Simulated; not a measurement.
**Magnetic state of Mn2As from several starts**

Aim: find out whether Mn2As carries moments, and which collinear order costs least.

Main program and level: unnamed code; PBE; plane-wave spin-polarised DFT, collinear, PAW, self-consistent single point; PAW set soft_1.

## 1. Set-up

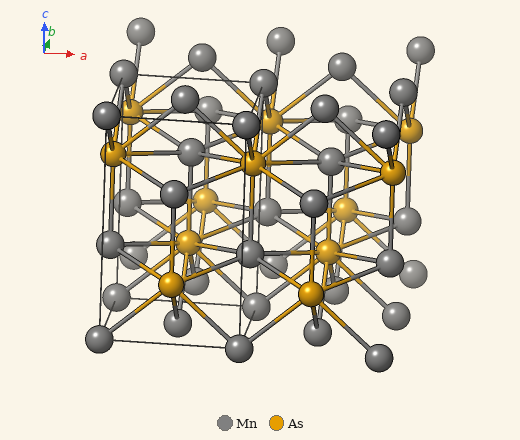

Start, viewed slightly off an axis; manganese grey, arsenic orange. 2×2×1 cells are drawn. Some periodic images of atoms are drawn too.

As a file:

```cif
data_structure
_symmetry_space_group_name_H-M 'P4/nmm:1'
_symmetry_Int_Tables_number 129
_cell_length_a 3.7690
_cell_length_b 3.7690
_cell_length_c 6.2780
_cell_angle_alpha 90.000
_cell_angle_beta 90.000
_cell_angle_gamma 90.000
_cell_volume 89.18
loop_
_atom_site_label
_atom_site_type_symbol
_atom_site_symmetry_multiplicity
_atom_site_Wyckoff_symbol
_atom_site_fract_x
_atom_site_fract_y
_atom_site_fract_z
_atom_site_occupancy
Mn1 Mn 2 a 0.00000 0.00000 0.00000 1
Mn2 Mn 2 c 0.50000 0.00000 0.67000 1
As1 As 2 c 0.50000 0.00000 0.26500 1
```

## 2. Run 1 (ferro ++++)

A self-consistent run from these starting moments shows which magnetic state they lead to.

All moments start parallel, the simplest order.

The input, input.yaml:

```yaml
crystal:
  lattice:
    - [3.769, 0.0, 0.0]
    - [0.0, 3.769, 0.0]
    - [0.0, 0.0, 6.278]
  atoms:
    - { symbol: Mn, position: [0.0, 0.0, 0.0], spin: 3.5 }
    - { symbol: Mn, position: [0.5, 0.5, 0.0], spin: 3.5 }
    - { symbol: Mn, position: [0.5, 0.0, 0.67], spin: 3.5 }
    - { symbol: Mn, position: [0.0, 0.5, 0.33], spin: 3.5 }
    - { symbol: As, position: [0.5, 0.0, 0.265] }
    - { symbol: As, position: [0.0, 0.5, 0.735] }
magnetization:
  spin_polarized: true
kpoints:
  mp_grid: { grid: [8, 8, 8] }
hamiltonian:
  xc: pbe
  pseudopotentials: { kind: paw, paw: { folder: soft_1 } }
scf:
  occupations: { method: fermi_dirac, width: 0.05 }
  lower_state_search: "off"
checkpoint:
  write: ground.run
  compress: false
  write_wavefunctions: false
  write_every: 100000
output:
  write_density: true
  write_potential: true
  elf: true
  volumetric_format: npy
```

Command:

```bash
$ dft run input.yaml --threads 4 --pin off --max-ram 15360MiB --backend cpu --events-out ev --progress --plain --runs-dir out
```

Numbers of over 12 decimals in the logs are rounded to 6 here.

The log of the run:

```text
Engine: dft, aarch64-unknown-linux-gnu
Pseudopotentials: kind: paw
Pseudopotential: Mn, paw, valence charge 15, recommended cutoff 420 eV (normal), soft_1/Mn.paw
Pseudopotential: As, paw, valence charge 15, recommended cutoff 420 eV (normal), soft_1/As.paw
Functional definition: PBE
  parameter kappa = 0.804
  parameter beta = 0.066725
  exchange = pbe_x(kappa = kappa, mu = beta*pi^2/3)
  correlation = pbe_c(beta = beta)
Crystal: 6 atoms, lattice volume = 89.181 Å³
Basis set: ecut = 420 eV, 1733 PW (Γ)
Bands: 63, of which v1, the nominal top of the filled ones, is band 45 counted from 1 (44 counted from 0)
Symmetry: 16 space group operations
Space group: P4/nmm (ITA 129), of the structure as read, at distance tolerance 4.5e-5 Å
Magnetic group: BNS 129.411 (UNI 1071), of the structure as read, at distance tolerance 4.5e-5 Å
k-points: 75 of 512
Non-local potential: Mn, projectors of the file, l = 0: 3, l = 1: 2, l = 2: 3, l = 3: 1
Non-local potential: As, projectors of the file, l = 0: 2, l = 1: 2, l = 2: 3, l = 3: 1
PAW form: soft (Blöchl's): semilocal exchange-correlation on the pseudo side does not see the compensation charge
PAW one-centre angular grid: Mn, 590 points (default); XC on 64 Gauss nodes
PAW one-centre angular grid: As, 590 points (default); XC on 64 Gauss nodes
Initial density: superposition of atomic densities (chi_scale 0.1, normalization cell, long waves kept (reshape's long-wave potential 0.05 eV rms))
Starting moments: Σ|m| = 14 μB on 4 of 6 sites
Initial wavefunctions: pseudopotential atomic-orbital guess
Functional: x = pbe(κ = 0.804, μ = 0.219515), c = pbe(β = 0.066725)
SCF iter   1: F=—  HF=-25312.978499 eV  |F-HF|=—  |Δ(HF+E_count)|=         —  Δρ=1.34e-1 (↑6.04e-2 ↓1.34e-1)  dr2=5.24e1  dr2_m=2.17e0  M=11.062 μB ∫|m|=11.979 μB  β_m=0.30  ethr=3.10e-3  ⟨swp⟩=5.7  Hψ=31502  notcnv=0  defer=3
preconditioner: auto → Kerker (q_TF=auto, 2.732 Å⁻¹)  [metal: Δε(μ)=0.004 eV  Ē_g=8.068 eV  σ=0.050 eV  W_gap=0.02  n_scr=36 (ndim 8)  ℏωp=24.2 eV  f_vac=0.000  D(μ)=7.12/eV (n_scr^D=74)]
spin=Collinear: Kerker preconditioning applied to the charge; magnetization (m = ρ↑ − ρ↓) channel mixes plain (no charge-response kernel on spin).
SCF iter   2: F=—  HF=-25310.116413 eV  |F-HF|=—  |Δ(HF+E_count)|=    2.86e0  Δρ=8.11e-2 (↑8.11e-2 ↓6.53e-2)  dr2=1.32e1  dr2_m=1.33e0  M=10.774 μB ∫|m|=11.601 μB  β_m=0.30  ethr=3.10e-3  ⟨swp⟩=3.0  Hψ=20535  notcnv=0  defer=934
Mixer restart at iter 2: flushing history
spin-set hold released at iteration 2 (the charge has settled, or the pull on large starting moments outlasts its swing): the magnetisation degrees of freedom join the quasi-Newton model from the next iteration; the mixer history was flushed
SCF iter   3: F=—  HF=-25309.663335 eV  |F-HF|=—  |Δ(HF+E_count)|=   4.53e-1  Δρ=7.69e-2 (↑3.98e-2 ↓7.69e-2)  dr2=2.43e1  dr2_m=6.51e-1  M=11.021 μB ∫|m|=11.833 μB  β_m=0.26  ethr=3.10e-3  ⟨swp⟩=2.8  Hψ=18751  notcnv=0  defer=922
SCF iter   4: F=—  HF=-25308.802351 eV  |F-HF|=—  |Δ(HF+E_count)|=   8.61e-1  Δρ=3.42e-2 (↑3.42e-2 ↓2.92e-2)  dr2=3.00e0  dr2_m=5.73e-1  M=10.938 μB ∫|m|=11.784 μB  β_m=0.11  ethr=3.10e-3  ⟨swp⟩=2.3  Hψ=12521  notcnv=0  defer=906
SCF iter   5: F=—  HF=-25308.619705 eV  |F-HF|=—  |Δ(HF+E_count)|=   1.83e-1  Δρ=2.85e-2 (↑2.85e-2 ↓2.55e-2)  dr2=2.24e0  dr2_m=4.13e-1  M=10.875 μB ∫|m|=11.729 μB  β_m=0.16  ethr=3.10e-3  ⟨swp⟩=2.0  Hψ=11662  notcnv=0  defer=901
SCF iter   6: F=—  HF=-25308.355613 eV  |F-HF|=—  |Δ(HF+E_count)|=   2.64e-1  Δρ=2.03e-2 (↑2.03e-2 ↓1.38e-2)  dr2=8.08e-1  dr2_m=1.78e-1  M=10.716 μB ∫|m|=11.555 μB  β_m=0.33  ethr=2.49e-3  ⟨swp⟩=2.0  Hψ=10162  notcnv=0  defer=901
SCF iter   7: F=—  HF=-25308.241719 eV  |F-HF|=—  |Δ(HF+E_count)|=   1.14e-1  Δρ=5.51e-3 (↑5.51e-3 ↓2.55e-3)  dr2=6.67e-2  dr2_m=3.44e-3  M=10.518 μB ∫|m|=11.316 μB  β_m=0.48  ethr=8.98e-4  ⟨swp⟩=2.7  Hψ=14522  notcnv=0  defer=881
SCF iter   8: F=—  HF=-25308.225814 eV  |F-HF|=—  |Δ(HF+E_count)|=   1.59e-2  Δρ=1.81e-3 (↑1.52e-3 ↓1.81e-3)  dr2=2.08e-2  dr2_m=7.23e-4  M=10.514 μB ∫|m|=11.292 μB  β_m=0.59  ethr=7.41e-5  ⟨swp⟩=2.0  Hψ=12255  notcnv=0  defer=878
SCF iter   9: F=—  HF=-25308.225312 eV  |F-HF|=—  |Δ(HF+E_count)|=   5.02e-4  Δρ=1.92e-3 (↑1.92e-3 ↓1.55e-3)  dr2=1.56e-2  dr2_m=1.53e-4  M=10.502 μB ∫|m|=11.274 μB  β_m=0.74  ethr=2.31e-5  ⟨swp⟩=1.5  Hψ=9356  notcnv=0  defer=878
SCF iter  10: F=—  HF=-25308.224895 eV  |F-HF|=—  |Δ(HF+E_count)|=   4.17e-4  Δρ=5.98e-4 (↑5.98e-4 ↓4.03e-4)  dr2=3.13e-4  dr2_m=1.54e-4  M=10.494 μB ∫|m|=11.261 μB  β_m=0.87  ethr=1.73e-5  ⟨swp⟩=2.0  Hψ=10273  notcnv=0  defer=878
SCF iter  11: F=—  HF=-25308.224981 eV  |F-HF|=—  |Δ(HF+E_count)|=   8.58e-5  Δρ=2.51e-4 (↑1.74e-4 ↓2.51e-4)  dr2=5.86e-5  dr2_m=2.73e-5  M=10.492 μB ∫|m|=11.258 μB  β_m=0.94  ethr=3.47e-7  ⟨swp⟩=2.3  Hψ=12813  notcnv=0  defer=878
SCF iter  12: F=—  HF=-25308.224995 eV  |F-HF|=—  |Δ(HF+E_count)|=   1.43e-5  Δρ=2.34e-4 (↑2.34e-4 ↓1.14e-4)  dr2=1.32e-4  dr2_m=3.25e-6  M=10.491 μB ∫|m|=11.257 μB  β_m=0.82  ethr=6.51e-8  ⟨swp⟩=2.0  Hψ=14677  notcnv=0  defer=878
SCF iter  13: F=—  HF=-25308.224984 eV  |F-HF|=—  |Δ(HF+E_count)|=   1.08e-5  Δρ=3.46e-5 (↑3.04e-5 ↓3.46e-5)  dr2=1.77e-6  dr2_m=4.84e-7  M=10.491 μB ∫|m|=11.257 μB  β_m=0.85  ethr=6.51e-8  ⟨swp⟩=2.0  Hψ=12864  notcnv=0  defer=878
SCF iter  14: F=—  HF=-25308.224985 eV  |F-HF|=—  |Δ(HF+E_count)|=   2.78e-7  Δρ=4.05e-5 (↑4.05e-5 ↓1.95e-5)  dr2=4.18e-6  dr2_m=1.27e-7  M=10.491 μB ∫|m|=11.258 μB  β_m=0.85  ethr=1.96e-9  ⟨swp⟩=2.0  Hψ=12961  notcnv=0  defer=878
SCF iter  15: F=—  HF=-25308.224984 eV  |F-HF|=—  |Δ(HF+E_count)|=   2.93e-7  Δρ=1.83e-5 (↑1.83e-5 ↓1.48e-5)  dr2=1.39e-6  dr2_m=1.03e-8  M=10.491 μB ∫|m|=11.258 μB  β_m=0.71  ethr=1.96e-9  ⟨swp⟩=2.0  Hψ=12918  notcnv=0  defer=878
SCF iter  16: F=—  HF=-25308.224984 eV  |F-HF|=—  |Δ(HF+E_count)|=   6.77e-8  Δρ=8.77e-6 (↑7.53e-6 ↓8.77e-6)  dr2=2.51e-7  dr2_m=3.18e-9  M=10.491 μB ∫|m|=11.258 μB  β_m=0.77  ethr=1.55e-9  ⟨swp⟩=1.4  Hψ=8723  notcnv=0  defer=878
SCF iter  17: F=-25308.224984 eV  HF=-25308.224984 eV  |F-HF|=9.07e-9  |Δ(HF+E_count)|=   1.22e-8  Δρ=1.97e-6 (↑1.97e-6 ↓1.77e-6)  dr2=9.68e-9  dr2_m=4.85e-10  M=10.491 μB ∫|m|=11.258 μB  ethr=1.11e-10  ⟨swp⟩=8.3  Hψ=27928  notcnv=0
SCF 1 converged in 17 iterations: F = -25308.224984 eV  dr2 = 9.68e-9
  greatest PAW one-centre occupation: 1.000 electrons in one spin orbital (limit 2), on the Mn atom at site 3 (counted from 0), in its partial waves of l = 1
SCF converged after 17 iterations
Magnetization: 10.4913 μB (50.2457 up, 39.7543 down)
Absolute magnetization: 11.2547 μB (∫|ρ↑−ρ↓|, with the PAW one-centre terms)
Spin contamination: 0.2362 ħ² per cell (⟨S²⟩ above its minimum at these occupations)
Per-site moments (μB) at R_I (Å): [(1.971567, 1.036938), (1.971567, 1.036938), (3.236841, 1.048818), (3.236841, 1.048818375), (-0.105379, 1.036938), (-0.105379, 1.036938)]
Free energy (F): -25308.224984 eV
Harris-Foulkes:  -25308.224984 eV  (|F-HF|=9.07e-9)
Internal energy: -25308.190171 eV  (E = F + TS)
E sigma→0 (E₀):  -25308.207578 eV
Entropy (-TS):   -0.034813 eV (-5.802 meV/atom)
Fermi energy:    14.924851 eV
--- Per-component energies (eV) ---
  E_band       = -1292.518730
  E_kinetic    = 1467.716057
  E_local      = -12135.936488  (includes V_loc(G=0)·N_el)
  E_nonlocal   = 1065.502829
  E_hartree    = 5330.271376
  E_xc         = -575.550533
  E_vxc        = -703.513011  (∫ρ·V_xc dr)
  E_paw        = -9349.719518  (= ΣΔE_a)
  E_vpaw       = -1646.831714  (= ΣTr[D̂ρ^β])
  E_aug_tail   = 0.000384  (compensation charges beyond the density's cutoff)
  E_ewald      = -11110.474279
  E_smearing   = -0.034813  (= −TS)
  E_closure    = 0.000000  (closes the sum)
  Σ components = -25308.224984   (vs F -25308.224984, Δ=0.00e0)
--- Band table (eV; the first three rows and the last of 150) ---
  k-point 0 ↑: bands = [... 41 lower, 12.7723, 12.7829, 13.4713, 13.8411, 13.8411, 14.2804, 14.3352, 14.3352, ... 14 higher]
  k-point 1 ↑: bands = [... 41 lower, 12.6704, 12.8753, 13.4265, 13.7493, 13.7493, 14.2905, 14.4243, 14.4870, ... 14 higher]
  k-point 2 ↑: bands = [... 41 lower, 12.5685, 12.9527, 13.3015, 13.5859, 13.5859, 14.3139, 14.4240, 14.8082, ... 14 higher]
  k-point 74 ↓: bands = [... 41 lower, 15.7976, 15.8313, 15.8313, 16.1282, 16.1282, 16.7093, 16.7093, 16.7553, ... 14 higher]
```

It took 27 s on 4 threads of Arm Neoverse V1, shared host; peak memory 0.82 GiB; 1.7 min of CPU time.

Site moment by atom:

```
atom  site moment (μB)
 Mn1              1.97
 Mn2              1.97
 Mn3              3.24
 Mn4              3.24
 As5             -0.11
 As6             -0.11
```

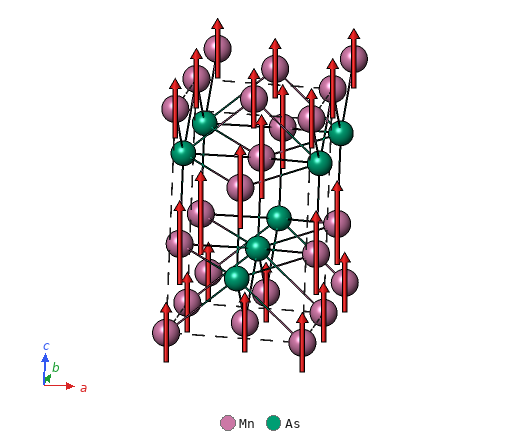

Site moment as arrows, the longest 3.24 μB. Up and down stand for the sign. Arrows give size and sign along the axis of quantisation, drawn up and down the page. 1×2×1 cells are drawn. Some periodic images of atoms are drawn too.

The run ends ferromagnetic, with moments up to 3.24 μB.

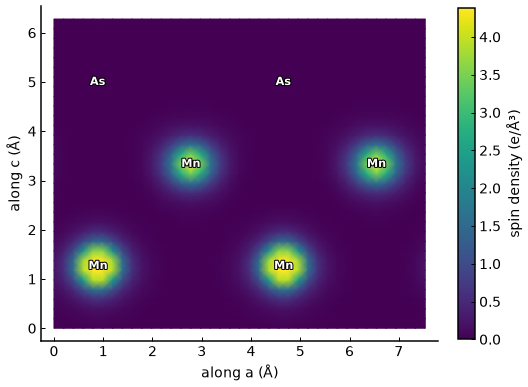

Spin density in the ac plane at fractional y = 0.000, with atoms of Mn and As within 0.2 Å of it. The map starts off the cell's origin, so that atoms lie inside it.

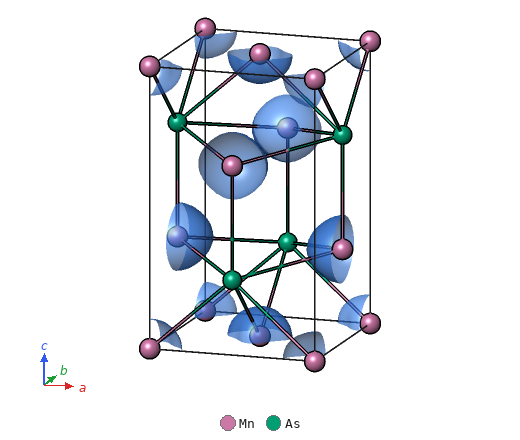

Surface of spin density = 0.42 e/Å³, which holds about 70 % of the integral of its size.

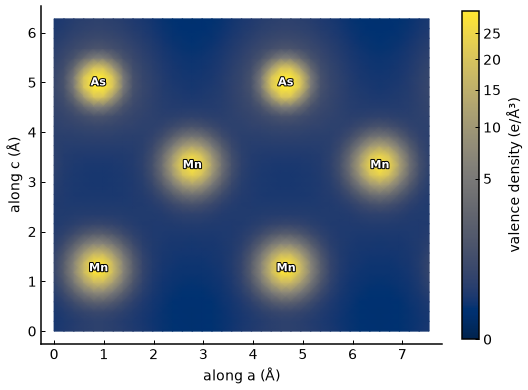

Valence density in the ac plane at fractional y = 0.000, with atoms of Mn and As within 0.2 Å of it. It is the smooth field of the valence electrons, not physical close to the nuclei. The map starts off the cell's origin, so that atoms lie inside it. The colour scale is stretched toward low values.

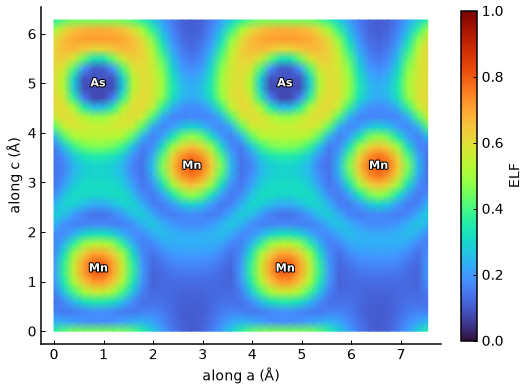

ELF in the ac plane at fractional y = 0.000, with atoms of Mn and As within 0.2 Å of it. It is the smooth field of the valence electrons, not physical close to the nuclei. The map starts off the cell's origin, so that atoms lie inside it.

## 3. Start 2: antiferro +−+−

Now an order with opposed moments, at the same cutoff and smearing.

input.yaml, the sections that differ from step 2:

```yaml
crystal:
  lattice:
    - [3.769, 0.0, 0.0]
    - [0.0, 3.769, 0.0]
    - [0.0, 0.0, 6.278]
  atoms:
    - { symbol: Mn, position: [0.0, 0.0, 0.0], spin: 3.5 }
    - { symbol: Mn, position: [0.5, 0.5, 0.0], spin: -3.5 }
    - { symbol: Mn, position: [0.5, 0.0, 0.67], spin: 3.5 }
    - { symbol: Mn, position: [0.0, 0.5, 0.33], spin: -3.5 }
    - { symbol: As, position: [0.5, 0.0, 0.265] }
    - { symbol: As, position: [0.0, 0.5, 0.735] }
# magnetization, kpoints, hamiltonian, scf, checkpoint: as in step 2
# output: removed
```

The log of the run:

```text
[...]
Crystal: 6 atoms, lattice volume = 89.181 Å³
Basis set: ecut = 420 eV, 1733 PW (Γ)
Bands: 63, of which v1, the nominal top of the filled ones, is band 45 counted from 1 (44 counted from 0)
Symmetry: 4 space group operations
[...]
k-points: 125 of 512 (time reversal used)
[...]
Starting moments: Σ|m| = 14 μB on 4 of 6 sites
Starting magnetic order: antiferromagnet; an inversion exchanges its spin sublattices: spin-degenerate at every k-point
[...]
SCF iter   1: F=—  HF=-25312.849675 eV  |F-HF|=—  |Δ(HF+E_count)|=         —  Δρ=1.07e-1 (↑1.07e-1 ↓1.07e-1)  dr2=5.34e1  dr2_m=2.64e0  M=0.000 μB ∫|m|=12.301 μB  β_m=0.30  ethr=3.10e-3  ⟨swp⟩=5.3  Hψ=52948  notcnv=0  defer=240
[...]
SCF iter  21: F=-25308.302517 eV  HF=-25308.302517 eV  |F-HF|=5.43e-8  |Δ(HF+E_count)|=   2.75e-8  Δρ=4.68e-6 (↑4.19e-6 ↓4.68e-6)  dr2=7.79e-8  dr2_m=3.31e-9  M=0.000 μB ∫|m|=12.019 μB  ethr=1.11e-10  ⟨swp⟩=2.0  Hψ=41962  notcnv=0
SCF 1 converged in 21 iterations: F = -25308.302517 eV  dr2 = 7.79e-8
[...]
SCF converged after 21 iterations
Magnetization: 0.0000 μB (45.0000 up, 45.0000 down)
Absolute magnetization: 12.0230 μB (∫|ρ↑−ρ↓|, with the PAW one-centre terms)
[...]
Per-site moments (μB) at R_I (Å): [(2.175198, 1.036938), (-2.175184, 1.036938), (3.359269, 1.048818), (-3.359267, 1.048818375), (-0.00715124, 1.036938), (0.00715042, 1.036938)]
Free energy (F): -25308.302517 eV
[...]
Internal energy: -25308.259546 eV  (E = F + TS)
E sigma→0 (E₀):  -25308.281031 eV
Entropy (-TS):   -0.042971 eV (-7.162 meV/atom)
Fermi energy:    15.088225 eV
[...]
```

Run time: 71 s. Hardware: 4 threads; peak memory 1.1 GiB.

Site moment by atom:

```
atom  site moment (μB)
 Mn1              2.18
 Mn2             -2.18
 Mn3              3.36
 Mn4             -3.36
 As5             -0.01
 As6              0.01
```

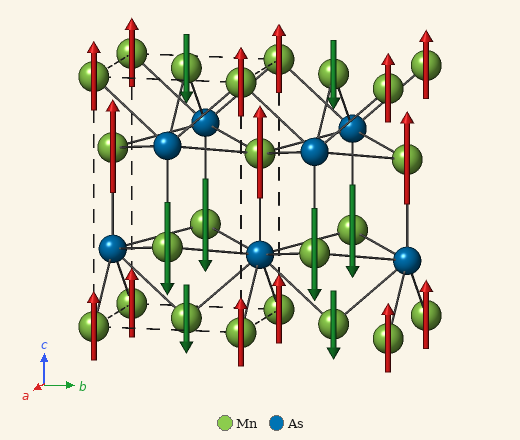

Site moment as arrows, the longest 3.36 μB. Up and down stand for the sign. Arrows give size and sign along the axis of quantisation, drawn up and down the page. The two directions have two colours. 1×2×1 cells are drawn. Some periodic images of atoms are drawn too.

The run ends antiferromagnetic, with moments up to 3.36 μB, 12.9 meV an atom below the first run in free energy.

## 4. Run 3 (antiferro q=(0,0,1/2) +−−++−−+)

Wavevectors q are in fractions of the reciprocal vectors of the first cell as typed.

The cell is doubled to 12 atoms to hold this order.

input.yaml, the sections that differ from step 3:

```yaml
crystal:
  lattice:
    - [3.769, 0.0, 0.0]
    - [0.0, 3.769, 0.0]
    - [0.0, 0.0, 12.556]
  atoms:
    - { symbol: Mn, position: [0.0, 0.0, 0.0], spin: 3.5 }
    - { symbol: Mn, position: [0.0, 0.0, 0.5], spin: -3.5 }
    - { symbol: Mn, position: [0.5, 0.5, 0.0], spin: -3.5 }
    - { symbol: Mn, position: [0.5, 0.5, 0.5], spin: 3.5 }
    - { symbol: Mn, position: [0.5, 0.0, 0.335], spin: 3.5 }
    - { symbol: Mn, position: [0.5, 0.0, 0.835], spin: -3.5 }
    - { symbol: Mn, position: [0.0, 0.5, 0.165], spin: -3.5 }
    - { symbol: Mn, position: [0.0, 0.5, 0.665], spin: 3.5 }
    - { symbol: As, position: [0.5, 0.0, 0.1325] }
    - { symbol: As, position: [0.5, 0.0, 0.6325] }
    - { symbol: As, position: [0.0, 0.5, 0.3675] }
    - { symbol: As, position: [0.0, 0.5, 0.8675] }
kpoints:
  mp_grid: { grid: [8, 8, 4] }
# magnetization, hamiltonian, scf, checkpoint: as in step 3
```

The log of the run:

```text
[...]
Crystal: 12 atoms, lattice volume = 178.363 Å³
Basis set: ecut = 420 eV, 3449 PW (Γ)
Bands: 125, of which v1, the nominal top of the filled ones, is band 90 counted from 1 (89 counted from 0)
Symmetry: 8 space group operations
[...]
k-points: 45 of 256 (time reversal used)
[...]
Starting moments: Σ|m| = 28 μB on 8 of 12 sites
[...]
k-point 0 ↑: bands = [... 86 lower, 14.2574, 14.3915, 14.5007, 15.5831, 15.6274, 15.6988, 15.7263, 15.7803, ... 31 higher]
  k-point 1 ↑: bands = [... 86 lower, 14.2466, 14.3908, 14.4966, 15.5833, 15.6361, 15.6985, 15.7197, 15.7741, ... 31 higher]
  k-point 2 ↑: bands = [... 86 lower, 14.2723, 14.3900, 14.4927, 15.5836, 15.6465, 15.6983, 15.7115, 15.7484, ... 31 higher]
  k-point 44 ↓: bands = [... 86 lower, 13.7237, 13.7237, 14.0150, 14.0150, 15.3809, 15.3809, 15.6738, 15.6738, ... 31 higher]
[key lines of the parts left out:]
SCF converged after 67 iterations
Magnetization: 0.0000 μB (90.0000 up, 90.0000 down)
Free energy (F): -50617.340472 eV
Fermi energy:    14.996528 eV
```

Run time: 12 min. Hardware: 4 threads; peak memory 3.2 GiB; 47 min of CPU time.

Site moment by atom:

```
atom  site moment (μB)
 Mn1              1.95
 Mn2             -1.95
 Mn3              1.95
 Mn4             -1.95
 Mn5              3.43
 Mn6             -3.43
 Mn7             -3.43
 Mn8              3.43
 As9             -0.05
As10              0.05
As11              0.05
As12             -0.05
```

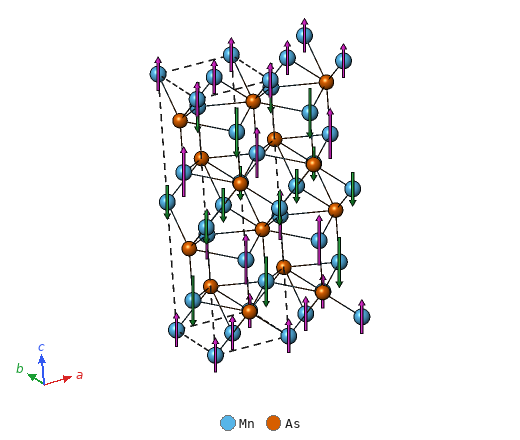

Site moment as arrows, the longest 3.43 μB. Up and down stand for the sign. Arrows give size and sign along the axis of quantisation, drawn up and down the page. The two directions have two colours. 2×1×1 cells are drawn. Some periodic images of atoms are drawn too.

The run ends antiferromagnetic, with moments up to 3.43 μB; some typed moments turned over, 74.2 meV an atom below the first run in free energy.

(Continued in part 2 of 2.)

[Logs and program files are shortened in this print: banners, set-up blocks, solver, clock and traceback lines can be left out without a mark of their own.]

[Logs are printed without paths, hosts, clocks, repeated set-up lines and the standing remarks that a program may print on its own settings, such as how far it seeks lower states.]

[Hosts, paths, dates, database ids (printed as entryN), source tags and the programs' standing remarks are cut or masked in the printed files.]

[Where a cell is said to come from a database of computed structures, the database is the Materials Project.]
